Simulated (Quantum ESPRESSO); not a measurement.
# The states of the two spins in RbCo2Se2

Aim: the densities of states of RbCo2Se2 in the lowest state of several starts.

Calculated with Quantum ESPRESSO 7.5; LDA; plane waves with GBRV 1.5 LDA potentials, no spin-orbit coupling.

## 1. Set-up

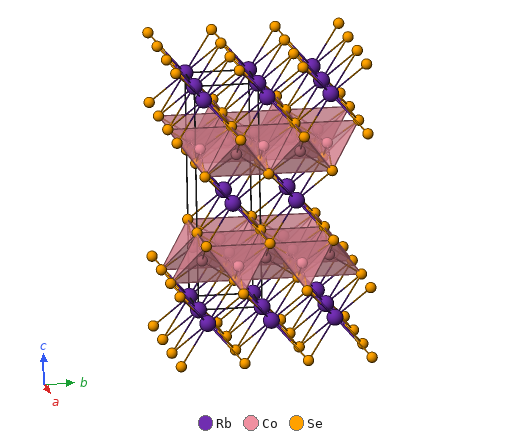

The starting structure, seen slightly off an axis (rubidium purple, cobalt pink, selenium orange). 2×2×1 cells are drawn. This picture shows the conventional cell, with its axes. Some periodic images of atoms are drawn too.

The cell comes from Materials Project 2023-11-01, a database of computed structures, and need not be the stable phase.

## 2. Ground-state run

This state came out lowest in a comparison of starts that is told elsewhere.

pw.in reads:

```
&CONTROL
  calculation = 'scf'
  prefix = 'pwscf'
  outdir = './tmp'
  pseudo_dir = './pseudo'
  disk_io = 'low'
/
&SYSTEM
  ibrav = 0
  celldm(1) = 8
  nat = 5
  ntyp = 3
  ecutwfc = 40
  ecutrho = 280
  nbnd = 44
  occupations = 'smearing'
  smearing = 'fd'
  degauss = 0.00367493
  nspin = 2
  starting_magnetization(1) = 0
  starting_magnetization(2) = 0.1765
  starting_magnetization(3) = 0
/
&ELECTRONS
  conv_thr = 1d-08
  electron_maxstep = 150
  mixing_beta = 0.3
/
ATOMIC_SPECIES
Rb     85.4678 rb_lda_v1.uspp.F.UPF
Co     58.9332 co_lda_v1.2.uspp.F.UPF
Se     78.9710 se_lda_v1.uspp.F.UPF
CELL_PARAMETERS alat
  -0.4626793632745    0.4626793632745    1.6478676368394
   0.4626793632745   -0.4626793632745    1.6478676368394
   0.4626793632745    0.4626793632745   -1.6478676368394
ATOMIC_POSITIONS crystal
Rb      0.0000000000    0.0000000000    0.0000000000
Co      0.7500000000    0.2500000000    0.5000000000
Co      0.2500000000    0.7500000000    0.5000000000
Se      0.3440850000    0.3440850000    0.0000000000
Se      0.6559150000    0.6559150000    0.0000000000
K_POINTS automatic
8 8 8 0 0 0
```

Launch:

```sh
OMP_NUM_THREADS=1 mpirun -n 4 pw.x -nk 4 -in pw.in > pw.out
```

The program printed:

```text
Program PWSCF v.7.5 starts

     Message from routine setup:
     using ibrav=0 with symmetry is DISCOURAGED, use correct ibrav instead

     K-points division:     npool     =       4
     Subspace diagonalization in iterative solution of the eigenvalue problem:

     bravais-lattice index     =            0
     lattice parameter (alat)  =       8.0000  a.u.
     unit-cell volume          =     722.4579 (a.u.)^3
     number of atoms/cell      =            5
     number of atomic types    =            3
     number of electrons       =        55.00
     number of Kohn-Sham states=           44
     kinetic-energy cutoff     =      40.0000  Ry
     charge density cutoff     =     280.0000  Ry
     scf convergence threshold =      1.0E-08
     mixing beta               =       0.3000
     number of iterations used =            8  plain     mixing
     Exchange-correlation= SLA  PZ   NOGX NOGC
                           (   1   1   0   0   0   0   0)

     celldm(1)=   8.000000  celldm(2)=   0.000000  celldm(3)=   0.000000
     celldm(4)=   0.000000  celldm(5)=   0.000000  celldm(6)=   0.000000

     crystal axes: (cart. coord. in units of alat)
               a(1) = (  -0.462679   0.462679   1.647868 )
               a(2) = (   0.462679  -0.462679   1.647868 )
               a(3) = (   0.462679   0.462679  -1.647868 )

     reciprocal axes: (cart. coord. in units 2 pi/alat)
               b(1) = (  0.000000  1.080662  0.303422 )
               b(2) = (  1.080662  0.000000  0.303422 )
               b(3) = (  1.080662  1.080662  0.000000 )

     PseudoPot. # 1 for Rb read from file:
     rb_lda_v1.uspp.F.UPF
     Pseudo is Ultrasoft + core correction, Zval =  9.0

     PseudoPot. # 2 for Co read from file:
     co_lda_v1.2.uspp.F.UPF
     Pseudo is Ultrasoft + core correction, Zval = 17.0

     PseudoPot. # 3 for Se read from file:
     se_lda_v1.uspp.F.UPF
     Pseudo is Ultrasoft + core correction, Zval =  6.0

     atomic species   valence    mass     pseudopotential
     Rb                9.00    85.46780     Rb( 1.00)
     Co               17.00    58.93320     Co( 1.00)
     Se                6.00    78.97100     Se( 1.00)

     Starting magnetic structure
     atomic species   magnetization
     Rb              0.000
     Co              0.176
     Se              0.000

     16 Sym. Ops., with inversion, found

   Cartesian axes

     site n.     atom                  positions (alat units)
         1        Rb     tau(   1) = (   0.0000000   0.0000000   0.0000000  )
         2        Co     tau(   2) = (  -0.0000000   0.4626794   0.8239338  )
         3        Co     tau(   3) = (   0.4626794  -0.0000000   0.8239338  )
         4        Se     tau(   4) = (  -0.0000000  -0.0000000   1.1340131  )
         5        Se     tau(   5) = (   0.0000000   0.0000000   2.1617222  )

     number of k points=    59  Fermi-Dirac smearing, width (Ry)=  0.0037
                       cart. coord. in units 2pi/alat
        k(    1) = (   0.0000000   0.0000000   0.0000000), wk =   0.0019531
        k(    2) = (   0.1350827   0.1350827   0.0000000), wk =   0.0078125
        k(    3) = (   0.2701655   0.2701655   0.0000000), wk =   0.0078125
        k(    4) = (   0.4052482   0.4052482   0.0000000), wk =   0.0078125
        k(    5) = (  -0.5403310  -0.5403310   0.0000000), wk =   0.0039062
        [... 54 further k-points ...]

     Dense  grid:    57063 G-vectors     FFT dimensions: (  75,  75,  75)

     Smooth grid:    24705 G-vectors     FFT dimensions: (  60,  60,  60)

     Check: negative core charge=   -0.000014
     Generating pointlists ...
     new r_m :   0.3432 (alat units)  2.7455 (a.u.) for type    1
     new r_m :   0.2298 (alat units)  1.8380 (a.u.) for type    2
     new r_m :   0.2298 (alat units)  1.8380 (a.u.) for type    3

     Initial potential from superposition of free atoms

     starting charge      52.4955, renormalised to      55.0000

     negative rho (up, down):  3.366E-02 3.366E-02
     Starting wfcs are   44 randomized atomic wfcs

     Self-consistent Calculation

     iteration #  1     ecut=    40.00 Ry     beta= 0.30
     Davidson diagonalization with overlap
     ethr =  1.00E-02,  avg # of iterations =  5.0

     negative rho (up, down):  3.275E-02 3.278E-02

     total energy              =    -723.77411469 Ry
     estimated scf accuracy    <      33.37178944 Ry

     total magnetization       =     2.53 Bohr mag/cell
     absolute magnetization    =     3.15 Bohr mag/cell

     iteration #  2     ecut=    40.00 Ry     beta= 0.30
     Davidson diagonalization with overlap
     ethr =  1.00E-02,  avg # of iterations =  3.0

     negative rho (up, down):  3.162E-02 3.168E-02

     total energy              =    -734.51827618 Ry
     estimated scf accuracy    <      43.17443793 Ry

     total magnetization       =     0.17 Bohr mag/cell
     absolute magnetization    =     0.38 Bohr mag/cell

     [... further iterations left out ...]

     iteration # 15     ecut=    40.00 Ry     beta= 0.30
     Davidson diagonalization with overlap
     ethr =  8.01E-09,  avg # of iterations =  1.5

     negative rho (up, down):  3.221E-02 3.220E-02

     total energy              =    -736.49981434 Ry
     estimated scf accuracy    <       0.00000004 Ry

     total magnetization       =     2.20 Bohr mag/cell
     absolute magnetization    =     2.25 Bohr mag/cell

     iteration # 16     ecut=    40.00 Ry     beta= 0.30
     Davidson diagonalization with overlap
     ethr =  7.69E-11,  avg # of iterations =  4.5

     negative rho (up, down):  3.222E-02 3.220E-02

     Magnetic moment per site  (integrated on atomic sphere of radius R)
     atom   1 (R=0.343)  charge=  7.8762  magn=  0.0200
     atom   2 (R=0.230)  charge= 15.3308  magn=  0.9724
     atom   3 (R=0.230)  charge= 15.3308  magn=  0.9724
     atom   4 (R=0.230)  charge=  3.3649  magn=  0.0406
     atom   5 (R=0.230)  charge=  3.3649  magn=  0.0406

     End of self-consistent calculation

     Number of k-points >= 100: set verbosity='high' to print the bands.

     the Fermi energy is     8.9111 ev

!    total energy              =    -736.49981438 Ry
     estimated scf accuracy    <          6.3E-09 Ry
     smearing contrib. (-TS)   =      -0.00239900 Ry
     internal energy E=F+TS    =    -736.49741538 Ry

     The total energy is F=E-TS. E is the sum of the following terms:
     one-electron contribution =    -681.24065841 Ry
     hartree contribution      =     361.61306617 Ry
     xc contribution           =    -136.28671885 Ry
     ewald contribution        =    -280.58310428 Ry

     total magnetization       =     2.20 Bohr mag/cell
     absolute magnetization    =     2.25 Bohr mag/cell

     convergence has been achieved in  16 iterations

=------------------------------------------------------------------------------=
   JOB DONE.
=------------------------------------------------------------------------------=
```

Run time: 2.3 min. Hardware: 4 MPI ranks of AMD EPYC 9R14 (Zen 4), shared host; peak memory 0.91 GiB; 9.1 min of CPU time.

Spin moment in the atom's sphere by atom:

```csv
atom,spin moment in the atom's sphere (μB)
Rb1,0.020
Co2,0.972
Co3,0.972
Se4,0.041
Se5,0.041
```

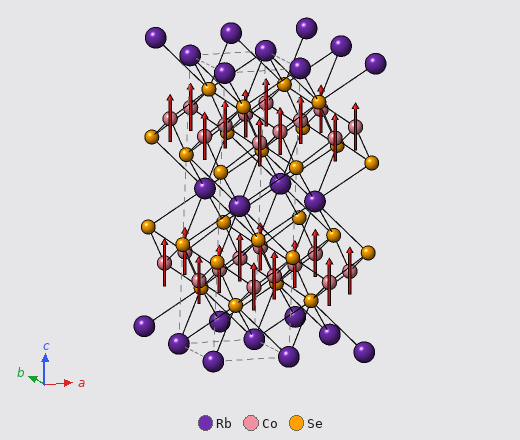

Spin moment in the atom's sphere as arrows, the longest 0.972 μB. Up and down stand for the sign. Arrows give size and sign along the axis of quantisation, drawn up and down the page. 2×2×1 conventional cells are drawn. Some periodic images of atoms are drawn too.

Numbers from this step:

| Quantity | Value |
| --- | --- |
| smearing term TS | 0.03264 eV |
| magnetization | 2.203 μB |
| absolute magnetization | 2.253 μB |
| final state | ferromagnetic |

## 3. Projected density of states

projwfc.in reads:

```
&PROJWFC
  prefix = 'pwscf'
  outdir = './tmp'
  filpdos = 'pdos'
  ngauss = 0
  degauss = 0.01
  DeltaE = 0.05
  Emin = -0.09
  Emax = 13.91
/
```

Launch:

```sh
OMP_NUM_THREADS=1 mpirun -n 4 projwfc.x -nk 4 -in projwfc.in > projwfc.out
```

The program printed:

```text
[banner, memory and clock lines left out]
Program PROJWFC v.7.5 starts

     [... lines left out ...]
     IMPORTANT: XC functional enforced from input :
     Exchange-correlation= PZ
                           (   1   1   0   0   0   0   0)
     Any further DFT definition will be discarded
     Please, verify this is what you really want

     G-vector sticks info

     Check: negative core charge=   -0.000014

     negative rho (up, down):  3.222E-02 3.220E-02

     Gaussian broadening (read from input): ngauss,degauss=   0    0.010000

     Calling projwave ....

  Problem Sizes
  natomwfc =           44
  nbnd     =           44
  nkstot   =          118
  npwx     =         3163
  nkb      =           90

     Atomic states used for projection
     (read from pseudopotential files):

     state #   1: atom   1 (Rb ), wfc  1 (l=0 m= 1)
     state #   2: atom   1 (Rb ), wfc  2 (l=1 m= 1)
     state #   3: atom   1 (Rb ), wfc  2 (l=1 m= 2)
     state #   4: atom   1 (Rb ), wfc  2 (l=1 m= 3)
     state #   5: atom   1 (Rb ), wfc  3 (l=0 m= 1)
     state #   6: atom   1 (Rb ), wfc  4 (l=2 m= 1)
     state #   7: atom   1 (Rb ), wfc  4 (l=2 m= 2)
     state #   8: atom   1 (Rb ), wfc  4 (l=2 m= 3)
     state #   9: atom   1 (Rb ), wfc  4 (l=2 m= 4)
     state #  10: atom   1 (Rb ), wfc  4 (l=2 m= 5)
     state #  11: atom   2 (Co ), wfc  1 (l=0 m= 1)
     state #  12: atom   2 (Co ), wfc  2 (l=1 m= 1)
     state #  13: atom   2 (Co ), wfc  2 (l=1 m= 2)
     state #  14: atom   2 (Co ), wfc  2 (l=1 m= 3)
     state #  15: atom   2 (Co ), wfc  3 (l=2 m= 1)
     state #  16: atom   2 (Co ), wfc  3 (l=2 m= 2)
     state #  17: atom   2 (Co ), wfc  3 (l=2 m= 3)
     state #  18: atom   2 (Co ), wfc  3 (l=2 m= 4)
     state #  19: atom   2 (Co ), wfc  3 (l=2 m= 5)
     state #  20: atom   2 (Co ), wfc  4 (l=0 m= 1)
     state #  21: atom   2 (Co ), wfc  5 (l=1 m= 1)
     state #  22: atom   2 (Co ), wfc  5 (l=1 m= 2)
     state #  23: atom   2 (Co ), wfc  5 (l=1 m= 3)
     state #  24: atom   3 (Co ), wfc  1 (l=0 m= 1)
     state #  25: atom   3 (Co ), wfc  2 (l=1 m= 1)
     state #  26: atom   3 (Co ), wfc  2 (l=1 m= 2)
     state #  27: atom   3 (Co ), wfc  2 (l=1 m= 3)
     state #  28: atom   3 (Co ), wfc  3 (l=2 m= 1)
     state #  29: atom   3 (Co ), wfc  3 (l=2 m= 2)
     state #  30: atom   3 (Co ), wfc  3 (l=2 m= 3)
     state #  31: atom   3 (Co ), wfc  3 (l=2 m= 4)
     state #  32: atom   3 (Co ), wfc  3 (l=2 m= 5)
     state #  33: atom   3 (Co ), wfc  4 (l=0 m= 1)
     state #  34: atom   3 (Co ), wfc  5 (l=1 m= 1)
     state #  35: atom   3 (Co ), wfc  5 (l=1 m= 2)
     state #  36: atom   3 (Co ), wfc  5 (l=1 m= 3)
     state #  37: atom   4 (Se ), wfc  1 (l=0 m= 1)
     state #  38: atom   4 (Se ), wfc  2 (l=1 m= 1)
     state #  39: atom   4 (Se ), wfc  2 (l=1 m= 2)
     state #  40: atom   4 (Se ), wfc  2 (l=1 m= 3)
     state #  41: atom   5 (Se ), wfc  1 (l=0 m= 1)
     state #  42: atom   5 (Se ), wfc  2 (l=1 m= 1)
     state #  43: atom   5 (Se ), wfc  2 (l=1 m= 2)
     state #  44: atom   5 (Se ), wfc  2 (l=1 m= 3)

 [... projections of the bands left out ...]

Lowdin Charges:

     Atom #   1: total charge =   9.1217, s =  2.1492, p =  5.9163, d =  1.0562,
                 spin up      =   4.5942, s =  1.0856,
                 spin up      =   4.5942, p =  2.9590, pz=  0.9905, px=  0.9842, py=  0.9842,
                 spin up      =   4.5942, d =  0.5497, dz2=  0.1070, dxz=  0.1139, dyz=  0.1139, dx2-y2=  0.0961, dxy=  0.1188,
                 spin down    =   4.5274, s =  1.0636,
                 spin down    =   4.5274, p =  2.9573, pz=  0.9905, px=  0.9834, py=  0.9834,
                 spin down    =   4.5274, d =  0.5066, dz2=  0.1023, dxz=  0.1079, dyz=  0.1079, dx2-y2=  0.0799, dxy=  0.1087,
                 polarization =   0.0668, s =  0.0220, p =  0.0017, d =  0.0431,
     Atom #   2: total charge =  17.4945, s =  2.4160, p =  7.2403, d =  7.8382,
                 spin up      =   9.2471, s =  1.2117,
                 spin up      =   9.2471, p =  3.6308, pz=  1.2170, px=  1.2069, py=  1.2069,
                 spin up      =   9.2471, d =  4.4046, dz2=  0.9186, dxz=  0.8432, dyz=  0.8432, dx2-y2=  0.8850, dxy=  0.9148,
                 spin down    =   8.2474, s =  1.2043,
                 spin down    =   8.2474, p =  3.6095, pz=  1.1889, px=  1.2103, py=  1.2103,
                 spin down    =   8.2474, d =  3.4336, dz2=  0.7677, dxz=  0.6879, dyz=  0.6879, dx2-y2=  0.7067, dxy=  0.5833,
                 polarization =   0.9997, s =  0.0074, p =  0.0213, d =  0.9710,
     Atom #   3: total charge =  17.4945, s =  2.4160, p =  7.2403, d =  7.8382,
                 spin up      =   9.2471, s =  1.2117,
                 spin up      =   9.2471, p =  3.6308, pz=  1.2170, px=  1.2069, py=  1.2069,
                 spin up      =   9.2471, d =  4.4046, dz2=  0.9186, dxz=  0.8432, dyz=  0.8432, dx2-y2=  0.8850, dxy=  0.9148,
                 spin down    =   8.2474, s =  1.2043,
                 spin down    =   8.2474, p =  3.6095, pz=  1.1889, px=  1.2103, py=  1.2103,
                 spin down    =   8.2474, d =  3.4336, dz2=  0.7677, dxz=  0.6879, dyz=  0.6879, dx2-y2=  0.7067, dxy=  0.5833,
                 polarization =   0.9997, s =  0.0074, p =  0.0213, d =  0.9710,
     Atom #   4: total charge =   5.3363, s =  1.4523, p =  3.8840, d =  0.0000,
                 spin up      =   2.7081, s =  0.7277,
                 spin up      =   2.7081, p =  1.9805, pz=  0.6931, px=  0.6437, py=  0.6437,
                 spin up      =   2.7081, d =  0.0000, dz2=  0.0000, dxz=  0.0000, dyz=  0.0000, dx2-y2=  0.0000, dxy=  0.0000,
                 spin down    =   2.6281, s =  0.7246,
                 spin down    =   2.6281, p =  1.9035, pz=  0.6664, px=  0.6186, py=  0.6186,
                 spin down    =   2.6281, d =  0.0000, dz2=  0.0000, dxz=  0.0000, dyz=  0.0000, dx2-y2=  0.0000, dxy=  0.0000,
                 polarization =   0.0800, s =  0.0030, p =  0.0769, d =  0.0000,
     Atom #   5: total charge =   5.3363, s =  1.4523, p =  3.8840, d =  0.0000,
                 spin up      =   2.7081, s =  0.7277,
                 spin up      =   2.7081, p =  1.9805, pz=  0.6931, px=  0.6437, py=  0.6437,
                 spin up      =   2.7081, d =  0.0000, dz2=  0.0000, dxz=  0.0000, dyz=  0.0000, dx2-y2=  0.0000, dxy=  0.0000,
                 spin down    =   2.6281, s =  0.7246,
                 spin down    =   2.6281, p =  1.9035, pz=  0.6664, px=  0.6186, py=  0.6186,
                 spin down    =   2.6281, d =  0.0000, dz2=  0.0000, dxz=  0.0000, dyz=  0.0000, dx2-y2=  0.0000, dxy=  0.0000,
                 polarization =   0.0800, s =  0.0030, p =  0.0769, d =  0.0000,
     Spilling Parameter:   0.0039
```

The job ended after 2.9 s (4 MPI ranks; peak memory 0.37 GiB).

The density of states has structure finer than the step of the table below, so its rows give means over 1 eV, whole bins alone (the curve runs from -9.00 to 5.05 eV). Peaks (eV: height): up -5.7: 2.91, -4.4: 7.25, -1.6: 7.4, -0.3: 3.86; down -5.6: 2.86, -4.1: 6.12, -0.8: 6.8, 0.6: 4.8; Rb1 p up -5.7: 0.0351, -4.4: 0.0595, -0.2: 0.0084, 3.4: 0.018; Rb1 p down -5.6: 0.0358, -4.2: 0.0561, 3.6: 0.0165; Co2 d up -4.4: 1.1, -1.6: 3.43, -0.4: 1.38.

Gaussian broadening of 0.136 eV on the SCF mesh. Density of states against energy, zero at the Fermi level; means over each step; 7 of 8 lines; values in states/eV/cell:

```csv
energy (eV),up,down,Rb1 p up,Rb1 p down,Co2 d up,Co2 d down,Se4 p up
-7,1.1e-4,0,0,0,5.4e-6,0,2.9e-5
-6,1.49,1.19,0.0150,0.0116,0.0822,0.0478,0.403
-5,1.20,0.923,0.0142,0.0108,0.136,0.0516,0.327
-4,3.29,3.76,0.0197,0.0273,0.493,0.439,0.919
-3,0.778,0.132,3.1e-4,1.0e-4,0.353,0.0130,0.00832
-2,4.15,1.27,0.00279,9.1e-4,1.89,0.555,0.0616
-1,1.99,4.19,0.00154,0.00241,0.840,1.89,0.0741
0,2.71,1.99,0.00532,0.00220,0.882,0.786,0.307
1,0.390,2.49,4.6e-4,0.00340,0.0977,0.883,0.0814
2,0.112,0.141,5.4e-4,3.5e-4,0.00201,0.0233,0.00596
3,1.16,0.892,0.00876,0.00592,0.0280,0.0285,0.0360
4,1.78,1.78,0.0110,0.0118,0.0408,0.0615,0.0662
```

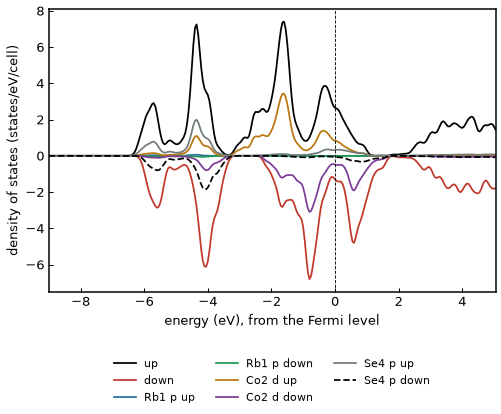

Density of states against energy. Down spins are drawn negative.

## 4. Results

| Quantity | Value |
| --- | --- |
| state | ferromagnetic |
| largest moment in a sphere | 0.972 μB |

Distinct peaks of the density of states (up) stand at -5.70, -4.35, -1.60, -0.30 and 4.30 eV; the one at -1.60 eV is strongest. These are Kohn–Sham states without spin–orbit coupling, on the mesh of the self-consistent run.

[Logs and program files are shortened in this print: banners, set-up blocks, solver, clock and traceback lines can be left out without a mark of their own.]

[Logs are printed without paths, hosts, clocks, repeated set-up lines and the standing remarks that a program may print on its own settings, such as how far it seeks lower states.]

[Hosts, paths, dates, database ids (printed as entryN), source tags and the programs' standing remarks are cut or masked in the printed files.]

[Where a cell is said to come from a database of computed structures, the database is the Materials Project.]
